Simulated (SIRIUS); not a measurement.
Consider Te.

Input

```
{
  "control": {
    "processing_unit": "cpu",
    "std_evp_solver_name": "lapack",
    "gen_evp_solver_name": "lapack",
    "verbosity": 2,
    "print_forces": true,
    "ortho_rf": true,
    "use_second_variation": false,
    "rmt_max": 3.0,
    "num_bands_to_print": 18,
    "save_wf": true
  },
  "parameters": {
    "electronic_structure_method": "full_potential_lapwlo",
    "xc_functionals": ["XC_GGA_X_XPBE", "XC_GGA_C_XPBE"],
    "core_relativity": "dirac",
    "valence_relativity": "iora",
    "num_fv_states": 18,
    "smearing": "fermi_dirac",
    "smearing_width": 0.0018374661,
    "pw_cutoff": 20,
    "gk_cutoff": 3.31,
    "lmax_apw": 10,
    "lmax_rho": 8,
    "lmax_pot": 8,
    "num_mag_dims": 1,
    "auto_rmt": 0,
    "ngridk": [9, 9, 9],
    "shiftk": [0, 0, 0],
    "num_dft_iter": 80,
    "energy_tol": 1e-07,
    "density_tol": 1e-05,
    "use_symmetry": true
  },
  "settings": {"tol_ne": 1e-10},
  "iterative_solver": {"type": "exact"},
  "mixer": {"type": "anderson", "beta": 0.4, "max_history": 8},
  "unit_cell": {
    "lattice_vectors": [
      [0.731060588058, 0.422078027311, 0.536097524195],
      [-0.731060588058, 0.422078027311, 0.536097524195],
      [0.0, -0.844156054622, 0.536097524195]
    ],
    "atom_types": ["Te"],
    "atom_files": {"Te": "Te.json"},
    "atoms": {"Te": [[0.5, 0.5, 0.5, 0.0, 0.0, 0.0]]},
    "lattice_vectors_scale": 5.9605561406
  }
}
```

Run with:

```sh
OMP_NUM_THREADS=1 sirius.scf --input=sirius_start.json --output=start.json
OMP_NUM_THREADS=1 sirius.scf --input=sirius.json --output=output.json --task=1
```

Below, planes, directions and counts refer to the conventional cell (a = 4.61 Å, b = 4.61 Å, c = 5.07 Å, α = 90.00°, β = 90.00°, γ = 120.00°).

Space group R-3m; a structure from a database of computed crystals, not necessarily the ambient phase; spin-polarised.

Level of theory: SIRIUS Kohn-Sham DFT of a periodic cell, xPBE, all-electron FP-LAPW (SIRIUS).

**Predict the electron density between the atoms.**

Te–Te (3.15 Å): ρ is about 0.25 e/Å³ halfway.

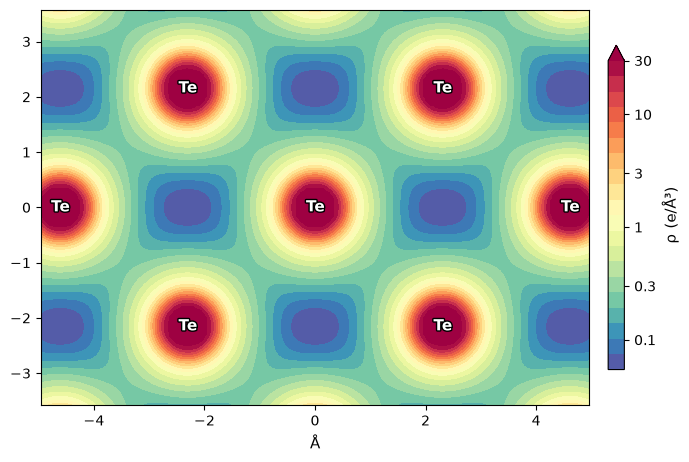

Computed electron density on the (101) plane of the conventional cell. 

Cost: the xPBE single point behind this took 49 s (wall time) on one thread of Arm Neoverse V1. The host was shared with other jobs.
